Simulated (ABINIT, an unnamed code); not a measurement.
# A GW chain in ABINIT: ZnCl2 (P4_2/nmc), part 2 of 3

Aim: the G0W0 gap of ZnCl2 (P4_2/nmc) on LDA, step by step.

ABINIT 10.8.3; LDA and many-body steps on it, plane waves. Known limits of the many-body steps: not at the basis limit; d shell near the gap, gap tends to lie low; coarse k mesh.

So far. Step 2 (Ground state): The gap is direct, at Γ.

The database entry behind the starting cell has ideal inner coordinates that were not refined, so it need not match the best structure at ambient conditions.

### Step 3. Bands along the symmetry lines

Level of this step: DFT, LDA, plane waves, norm-conserving pseudopotentials (ABINIT).

Levels along a band path, at the cheap level, show where the edges lie and whether the meshes to come will hold them.

File run.abi:

```
acell 3*1.0 Angstrom
rprim 
  3.700000000000 0.000000000000 0.000000000000
  0.000000000000 3.700000000000 0.000000000000
  0.000000000000 0.000000000000 10.670000000000
ntypat 2
znucl 30 17
natom 6
typat 1 1 2 2 2 2
xred 
  0.000000000000 0.000000000000 0.000000000000
  0.500000000000 0.500000000000 0.500000000000
  0.000000000000 0.500000000000 0.125000000000
  0.000000000000 0.500000000000 0.625000000000
  0.500000000000 0.000000000000 0.375000000000
  0.500000000000 0.000000000000 0.875000000000
pp_dirpath "pseudos"
pseudos "Zn.upf, Cl.upf"
ecut 30
iscf -2
irdden 1
kptopt 0
nkpt 75
kpt 
  0.00000000 0.00000000 0.00000000
  0.00000000 0.06250000 0.00000000
  0.00000000 0.12500000 0.00000000
  0.00000000 0.18750000 0.00000000
  0.00000000 0.25000000 0.00000000
  0.00000000 0.31250000 0.00000000
  0.00000000 0.37500000 0.00000000
  0.00000000 0.43750000 0.00000000
  0.00000000 0.50000000 0.00000000
  0.06250000 0.50000000 0.00000000
  0.12500000 0.50000000 0.00000000
  0.18750000 0.50000000 0.00000000
  0.25000000 0.50000000 0.00000000
  0.31250000 0.50000000 0.00000000
  0.37500000 0.50000000 0.00000000
  0.43750000 0.50000000 0.00000000
  0.50000000 0.50000000 0.00000000
  0.43750000 0.43750000 0.00000000
  0.37500000 0.37500000 0.00000000
  0.31250000 0.31250000 0.00000000
  0.25000000 0.25000000 0.00000000
  0.18750000 0.18750000 0.00000000
  0.12500000 0.12500000 0.00000000
  0.06250000 0.06250000 0.00000000
  0.00000000 0.00000000 0.00000000
  0.00000000 0.00000000 0.06250000
  0.00000000 0.00000000 0.12500000
  0.00000000 0.00000000 0.18750000
  0.00000000 0.00000000 0.25000000
  0.00000000 0.00000000 0.31250000
  0.00000000 0.00000000 0.37500000
  0.00000000 0.00000000 0.43750000
  0.00000000 0.00000000 0.50000000
  0.00000000 0.06250000 0.50000000
  0.00000000 0.12500000 0.50000000
  0.00000000 0.18750000 0.50000000
  0.00000000 0.25000000 0.50000000
  0.00000000 0.31250000 0.50000000
  0.00000000 0.37500000 0.50000000
  0.00000000 0.43750000 0.50000000
  0.00000000 0.50000000 0.50000000
  0.06250000 0.50000000 0.50000000
  0.12500000 0.50000000 0.50000000
  0.18750000 0.50000000 0.50000000
  0.25000000 0.50000000 0.50000000
  0.31250000 0.50000000 0.50000000
  0.37500000 0.50000000 0.50000000
  0.43750000 0.50000000 0.50000000
  0.50000000 0.50000000 0.50000000
  0.43750000 0.43750000 0.50000000
  0.37500000 0.37500000 0.50000000
  0.31250000 0.31250000 0.50000000
  0.25000000 0.25000000 0.50000000
  0.18750000 0.18750000 0.50000000
  0.12500000 0.12500000 0.50000000
  0.06250000 0.06250000 0.50000000
  0.00000000 0.00000000 0.50000000
  0.00000000 0.50000000 0.00000000
  0.00000000 0.50000000 0.06250000
  0.00000000 0.50000000 0.12500000
  0.00000000 0.50000000 0.18750000
  0.00000000 0.50000000 0.25000000
  0.00000000 0.50000000 0.31250000
  0.00000000 0.50000000 0.37500000
  0.00000000 0.50000000 0.43750000
  0.00000000 0.50000000 0.50000000
  0.50000000 0.50000000 0.00000000
  0.50000000 0.50000000 0.06250000
  0.50000000 0.50000000 0.12500000
  0.50000000 0.50000000 0.18750000
  0.50000000 0.50000000 0.25000000
  0.50000000 0.50000000 0.31250000
  0.50000000 0.50000000 0.37500000
  0.50000000 0.50000000 0.43750000
  0.50000000 0.50000000 0.50000000
istwfk *1
nband 41
nbdbuf 2
tolwfr 1e-08
nstep 40
prtwf 0
prtvol 0
indata_prefix "in"
outdata_prefix "out"
tmpdata_prefix "tmp"
```

On the command line:

```
$ OMP_NUM_THREADS=1 mpirun -n 4 abinit run.abi > log
```

Numbers of over 12 decimals in the logs are rounded to 6 here.

Output:

```text
.Version 10.8.3 of ABINIT. v10.8.2 released Aug 2026.

 Symmetries : space group P4_2/n m c (#137); Bravais tP (primitive tetrag.)
[... echo of the input left out ...]
== DATASET  1 ==================================================================
-   mpi_nproc: 4, omp_nthreads: 1 (-1 if OMP is not activated)

--- !DatasetInfo
iteration_state: {dtset: 1, }
dimensions: {natom: 6, nkpt: 75, mband: 41, nsppol: 1, nspinor: 1, nspden: 1, mpw: 7786, }
cutoff_energies: {ecut:  30.0, pawecutdg:  -1.0, }
electrons: {nelect:   6.80000000E+01, charge:   0.00000000E+00, occopt:   1.00000000E+00, tsmear:   1.00000000E-02, }

 Real(R)+Recip(G) space primitive vectors, cartesian coordinates (Bohr,Bohr^-1):
 R(1)=  6.9919867  0.0000000  0.0000000  G(1)=  0.1430209  0.0000000  0.0000000
 R(2)=  0.0000000  6.9919867  0.0000000  G(2)=  0.0000000  0.1430209  0.0000000
 R(3)=  0.0000000  0.0000000 20.1633778  G(3)=  0.0000000  0.0000000  0.0495949
 Unit cell volume ucvol=  9.8574474E+02 bohr^3
 Angles (23,13,12)=  9.00000000E+01  9.00000000E+01  9.00000000E+01 degrees

 getcut: wavevector=  0.0000  0.0000  0.0000  ngfft=  36  36 100
         ecut(hartree)=     30.000   => boxcut(ratio)=   2.01146

--- Pseudopotential description ------------------------------------------------
- Zn Generated using ONCVPSP code by D. R. Hamann
- 30.00000  20.00000  180309                  znucl, zion, pspdat
12 -1012 2 -1 1296                            pspcod,pspxc,lmax,lloc,mmax
     nproj     2     2     2
  pspatm : epsatm=   26.73031766
         --- l  ekb(1:nproj) -->
             0    2.816464   -1.526266
             1   -4.652122   -1.331242
             2   -6.981448   -2.558296
 pspatm: atomic psp has been read  and splines computed

- Cl Generated using ONCVPSP code by D. R. Hamann
- 17.00000   7.00000  180309                  znucl, zion, pspdat
12 -1012 2 -1 1016                            pspcod,pspxc,lmax,lloc,mmax
     nproj     2     2     2
  pspatm : epsatm=    8.88507506
         --- l  ekb(1:nproj) -->
[...]
pspatm: atomic psp has been read  and splines computed

--------------------------------------------------------------------------------

================================================================================
 prteigrs : about to open file out_EIG
 Non-SCF case, kpt    1 (  0.00000  0.00000  0.00000), residuals and eigenvalues=
  6.14E-09  4.34E-09  7.26E-09  4.03E-09  1.45E-09  4.40E-09  3.04E-09  5.25E-09
  6.24E-09  5.33E-09  9.06E-09  3.17E-09  2.68E-09  7.70E-09  2.71E-09  6.86E-09
  4.61E-09  3.68E-09  6.90E-09  5.32E-09  8.95E-09  2.22E-09  9.83E-09  2.47E-09
[...]
7.37E-06
 -4.5417E+00 -4.5417E+00 -2.8685E+00 -2.8685E+00 -2.8677E+00 -2.8677E+00
 -2.8676E+00 -2.8676E+00 -5.1680E-01 -5.0914E-01 -4.9835E-01 -4.8963E-01
 -2.0503E-01 -2.0503E-01 -2.0436E-01 -2.0436E-01 -1.9914E-01 -1.9689E-01
[...]
-9.3696E-02 -9.3696E-02 -6.2942E-02 -6.2942E-02 -6.2942E-02 -6.2942E-02
 -5.6434E-02 -5.6434E-02 -4.3329E-02 -4.3329E-02  2.2415E-01  2.2415E-01
  2.3967E-01  2.3967E-01  2.3967E-01  2.3967E-01  3.3902E-01

--- !ResultsGS
iteration_state: {dtset: 1, }
comment   : Summary of ground state results
lattice_vectors:
- [  6.9919867,   0.0000000,   0.0000000, ]
- [  0.0000000,   6.9919867,   0.0000000, ]
- [  0.0000000,   0.0000000,  20.1633778, ]
lattice_lengths: [   6.99199,    6.99199,   20.16338, ]
lattice_angles: [ 90.000,  90.000,  90.000, ] # degrees, (23, 13, 12)
lattice_volume:   9.8574474E+02
convergence: {deltae:  0.000E+00, res2:  0.000E+00, residm:  9.982E-09, diffor:  0.000E+00, }
etotal    :  -4.83615565E+02
entropy   :   0.00000000E+00
fermie    :  -1.48995630E-03
cartesian_stress_tensor: null
pressure_GPa: null
xred      :
- [  0.0000E+00,   0.0000E+00,   0.0000E+00, Zn]
- [  5.0000E-01,   5.0000E-01,   5.0000E-01, Zn]
- [  0.0000E+00,   5.0000E-01,   1.2500E-01, Cl]
- [  0.0000E+00,   5.0000E-01,   6.2500E-01, Cl]
- [  5.0000E-01,   0.0000E+00,   3.7500E-01, Cl]
- [  5.0000E-01,   0.0000E+00,   8.7500E-01, Cl]
cartesian_forces: null
force_length_stats: {min: null, max: null, mean: null, }

 Integrated electronic density in atomic spheres:
 ------------------------------------------------
 Atom  Sphere_radius  Integrated_density
[...]
================================================================================

 ----iterations are completed or convergence reached----

 Mean square residual over all n,k,spin=   52.684E-10; max=  99.818E-10
 reduced coordinates (array xred) for    6 atoms
[...]
0.500000000000      0.000000000000      0.375000000000
       0.500000000000      0.000000000000      0.875000000000

 cartesian coordinates (angstrom) at end:
    1      0.000000     0.000000     0.000000
    2      1.850000     1.850000     5.335000
    3      0.000000     1.850000     1.333750
    4      0.000000     1.850000     6.668750
    5      1.850000     0.000000     4.001250
    6      1.850000     0.000000     9.336250
 length scales=  1.889726125908  1.889726125908  1.889726125908 bohr
              =  1.000000000000  1.000000000000  1.000000000000 angstroms
 prteigrs : about to open file out_EIG
 Eigenvalues (hartree) for nkpt=  75  k points:
 kpt#   1, nband= 41, wtk=  1.00000, kpt=  0.0000  0.0000  0.0000 (reduced coord)
[...]
kpt#   2, nband= 41, wtk=  1.00000, kpt=  0.0000  0.0625  0.0000 (reduced coord)
[...]
kpt#   3, nband= 41, wtk=  1.00000, kpt=  0.0000  0.1250  0.0000 (reduced coord)
[...]
kpt#  74, nband= 41, wtk=  1.00000, kpt=  0.5000  0.5000  0.4375 (reduced coord)
[...]
0.33939
 kpt#  75, nband= 41, wtk=  1.00000, kpt=  0.5000  0.5000  0.5000 (reduced coord)
[...]
-0.09370   -0.09370   -0.06294   -0.06294   -0.06294   -0.06294   -0.05643   -0.05643
  -0.04333   -0.04333    0.22415    0.22415    0.23967    0.23967    0.23967    0.23967
   0.33902

== END DATASET(S) ==============================================================
================================================================================

 -outvars: echo values of variables after computation  --------
            nband          41
             nkpt          75
          spgroup         137
 [... the other variables as echoed above ...]

 Calculation completed.
```

Numbers from this step:

```yaml
gap: 3.511 eV
k_of_the_valence_top: 0, 0, 0
k_of_the_conduction_bottom: 0, 0, 0
least_direct_gap: 3.511 eV
```

The gap is 3.511 eV, as in the run before at this level.

Electronic bands along the path, in eV, zero at the top of the highest filled band:

```tsv
point	band 31	band 32	band 33	band 34	band 35	band 36	band 37	band 38
Γ	-0.32	-0.13	0.00	0.00	3.51	4.82	5.48	5.92
X	-0.57	-0.57	-0.18	-0.18	4.99	4.99	7.97	7.97
M	-1.55	-1.55	-1.08	-1.08	6.00	6.00	6.09	6.09
Γ	-0.32	-0.13	0.00	0.00	3.51	4.82	5.48	5.92
Z	-0.22	-0.22	-0.07	-0.07	4.16	4.16	5.70	5.70
R	-0.83	-0.83	-0.19	-0.19	5.05	5.05	7.75	7.75
A	-1.50	-1.50	-1.14	-1.14	6.14	6.14	6.56	6.56
Z	-0.22	-0.22	-0.07	-0.07	4.16	4.16	5.70	5.70
jump to X	-0.57	-0.57	-0.18	-0.18	4.99	4.99	7.97	7.97
R	-0.83	-0.83	-0.19	-0.19	5.05	5.05	7.75	7.75
jump to M	-1.55	-1.55	-1.08	-1.08	6.00	6.00	6.09	6.09
A	-1.50	-1.50	-1.14	-1.14	6.14	6.14	6.56	6.56
```

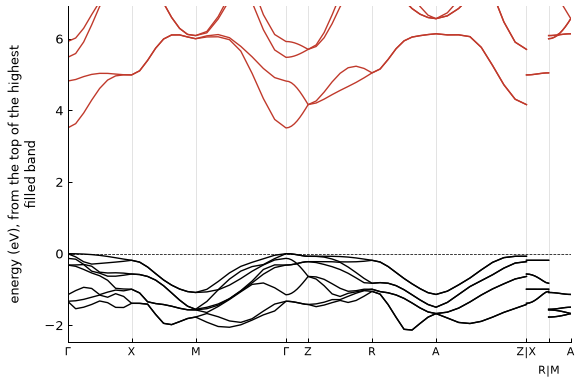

Electronic bands along the path; lines of filled and empty bands in two colours.

### Step 4. Empty states on the mesh, 4×4×1 mesh, 516 bands

The sums over transitions need many empty states on a uniform mesh; this step solves for them.

File run.abi:

```
acell 3*1.0 Angstrom
rprim 
  3.700000000000 0.000000000000 0.000000000000
  0.000000000000 3.700000000000 0.000000000000
  0.000000000000 0.000000000000 10.670000000000
ntypat 2
znucl 30 17
natom 6
typat 1 1 2 2 2 2
xred 
  0.000000000000 0.000000000000 0.000000000000
  0.500000000000 0.500000000000 0.500000000000
  0.000000000000 0.500000000000 0.125000000000
  0.000000000000 0.500000000000 0.625000000000
  0.500000000000 0.000000000000 0.375000000000
  0.500000000000 0.000000000000 0.875000000000
pp_dirpath "pseudos"
pseudos "Zn.upf, Cl.upf"
ecut 30
ngkpt 4 4 1
nshiftk 1
shiftk 0 0 0
kptopt 1
chksymbreak 0
iscf -2
irdden 1
istwfk *1
nband 516
nbdbuf 46
tolwfr 1e-09
nstep 60
prtvol 0
indata_prefix "in"
outdata_prefix "out"
tmpdata_prefix "tmp"
```

Output:

```text
.Version 10.8.3 of ABINIT. v10.8.2 released Aug 2026.

 Symmetries : space group P4_2/n m c (#137); Bravais tP (primitive tetrag.)
[... echo of the input left out ...]
== DATASET  1 ==================================================================
-   mpi_nproc: 4, omp_nthreads: 1 (-1 if OMP is not activated)

--- !DatasetInfo
iteration_state: {dtset: 1, }
dimensions: {natom: 6, nkpt: 6, mband: 516, nsppol: 1, nspinor: 1, nspden: 1, mpw: 7785, }
cutoff_energies: {ecut:  30.0, pawecutdg:  -1.0, }
electrons: {nelect:   6.80000000E+01, charge:   0.00000000E+00, occopt:   1.00000000E+00, tsmear:   1.00000000E-02, }

 Real(R)+Recip(G) space primitive vectors, cartesian coordinates (Bohr,Bohr^-1):
 R(1)=  6.9919867  0.0000000  0.0000000  G(1)=  0.1430209  0.0000000  0.0000000
 R(2)=  0.0000000  6.9919867  0.0000000  G(2)=  0.0000000  0.1430209  0.0000000
 R(3)=  0.0000000  0.0000000 20.1633778  G(3)=  0.0000000  0.0000000  0.0495949
 Unit cell volume ucvol=  9.8574474E+02 bohr^3
 Angles (23,13,12)=  9.00000000E+01  9.00000000E+01  9.00000000E+01 degrees

 getcut: wavevector=  0.0000  0.0000  0.0000  ngfft=  36  36 100
         ecut(hartree)=     30.000   => boxcut(ratio)=   2.01146

--- Pseudopotential description ------------------------------------------------
- Zn Generated using ONCVPSP code by D. R. Hamann
- 30.00000  20.00000  180309                  znucl, zion, pspdat
12 -1012 2 -1 1296                            pspcod,pspxc,lmax,lloc,mmax
     nproj     2     2     2
  pspatm : epsatm=   26.73031766
         --- l  ekb(1:nproj) -->
             0    2.816464   -1.526266
             1   -4.652122   -1.331242
             2   -6.981448   -2.558296
 pspatm: atomic psp has been read  and splines computed

- Cl Generated using ONCVPSP code by D. R. Hamann
- 17.00000   7.00000  180309                  znucl, zion, pspdat
12 -1012 2 -1 1016                            pspcod,pspxc,lmax,lloc,mmax
     nproj     2     2     2
  pspatm : epsatm=    8.88507506
         --- l  ekb(1:nproj) -->
[...]
pspatm: atomic psp has been read  and splines computed

--------------------------------------------------------------------------------

================================================================================
 prteigrs : about to open file out_EIG
 Non-SCF case, kpt    1 (  0.00000  0.00000  0.00000), residuals and eigenvalues=
  5.17E-10  3.22E-10  3.59E-10  2.33E-10  2.78E-10  2.87E-10  2.31E-10  2.58E-10
  2.85E-11  9.16E-10  3.01E-11  3.28E-11  1.10E-10  1.52E-10  1.02E-10  1.51E-10
  8.63E-11  8.28E-11  1.09E-10  7.63E-11  4.35E-11  5.39E-11  8.29E-11  6.85E-11
[...]
1.33E-03  9.24E-04  7.24E-04  1.09E-03
 -4.5417E+00 -4.5417E+00 -2.8685E+00 -2.8685E+00 -2.8677E+00 -2.8677E+00
 -2.8676E+00 -2.8676E+00 -5.1680E-01 -5.0914E-01 -4.9835E-01 -4.8963E-01
 -2.0503E-01 -2.0503E-01 -2.0436E-01 -2.0436E-01 -1.9914E-01 -1.9689E-01
[...]
4.4111E+00  4.4111E+00  4.4150E+00  4.4657E+00  4.4720E+00  4.4791E+00
  4.4827E+00  4.4855E+00  4.4879E+00  4.5031E+00  4.5183E+00  4.5206E+00
 prteigrs : prtvol=0 or 1, do not print more k-points.

--- !ResultsGS
iteration_state: {dtset: 1, }
comment   : Summary of ground state results
lattice_vectors:
- [  6.9919867,   0.0000000,   0.0000000, ]
- [  0.0000000,   6.9919867,   0.0000000, ]
- [  0.0000000,   0.0000000,  20.1633778, ]
lattice_lengths: [   6.99199,    6.99199,   20.16338, ]
lattice_angles: [ 90.000,  90.000,  90.000, ] # degrees, (23, 13, 12)
lattice_volume:   9.8574474E+02
convergence: {deltae:  0.000E+00, res2:  0.000E+00, residm:  9.928E-10, diffor:  0.000E+00, }
etotal    :  -4.83615565E+02
entropy   :   0.00000000E+00
fermie    :  -1.48995630E-03
cartesian_stress_tensor: null
pressure_GPa: null
xred      :
- [  0.0000E+00,   0.0000E+00,   0.0000E+00, Zn]
- [  5.0000E-01,   5.0000E-01,   5.0000E-01, Zn]
- [  0.0000E+00,   5.0000E-01,   1.2500E-01, Cl]
- [  0.0000E+00,   5.0000E-01,   6.2500E-01, Cl]
- [  5.0000E-01,   0.0000E+00,   3.7500E-01, Cl]
- [  5.0000E-01,   0.0000E+00,   8.7500E-01, Cl]
cartesian_forces: null
force_length_stats: {min: null, max: null, mean: null, }

 Integrated electronic density in atomic spheres:
 ------------------------------------------------
 Atom  Sphere_radius  Integrated_density
[...]
================================================================================

 ----iterations are completed or convergence reached----

 Mean square residual over all n,k,spin=   26.351E-11; max=  99.277E-11
 reduced coordinates (array xred) for    6 atoms
[...]
0.500000000000      0.000000000000      0.375000000000
       0.500000000000      0.000000000000      0.875000000000

 cartesian coordinates (angstrom) at end:
    1      0.000000     0.000000     0.000000
    2      1.850000     1.850000     5.335000
[...]
6      1.850000     0.000000     9.336250
 length scales=  1.889726125908  1.889726125908  1.889726125908 bohr
              =  1.000000000000  1.000000000000  1.000000000000 angstroms
 prteigrs : about to open file out_EIG
 Eigenvalues (hartree) for nkpt=   6  k points:
 kpt#   1, nband=516, wtk=  0.06250, kpt=  0.0000  0.0000  0.0000 (reduced coord)
[...]
4.31269    4.32118    4.32446    4.32446    4.32611    4.35697    4.37161    4.40246
   4.41108    4.41108    4.41498    4.46569    4.47196    4.47913    4.48273    4.48549
   4.48789    4.50314    4.51827    4.52059
 prteigrs : prtvol=0 or 1, do not print more k-points.

== END DATASET(S) ==============================================================
================================================================================

 -outvars: echo values of variables after computation  --------
            nband         516
             nkpt           6
          spgroup         137
 [... the other variables as echoed above ...]

 Calculation completed.
```

Numbers from this step:

```
gap                                                           : 3.511 eV
k of the valence top                                          : 0, 0, 0
k of the conduction bottom                                    : 0, 0, 0
least direct gap                                              : 3.511 eV
k points computed                                             : 6
lowest point of the top converged band, above the valence top : 114.1518 eV
```

On this mesh the gap is 3.511 eV.

(Part 2 of 3 ends here.)

[Paths, hosts, dates, memory and timing lines, banners, echoed tables and standing remarks are left out of the program output.]

[Logs are printed without paths, hosts, clocks, repeated set-up lines and the standing remarks that a program may print on its own settings, such as how far it seeks lower states.]

[Runs of the session that timed out or met a known fault of the program may be left out.]

[Hosts, paths, dates, database ids (printed as entryN), source tags and the programs' standing remarks are cut or masked in the printed files.]

[G0W0 gaps are taken among the corrected bands and points alone; a level outside them can change the order at an edge.]

[Where the unnamed code stands beside ABINIT at settings called matched, ABINIT's density can come from a denser mesh and the files from another edition; pairs whose starting gaps differed by over 0.03 eV were left out, so agreement reads better than it is.]
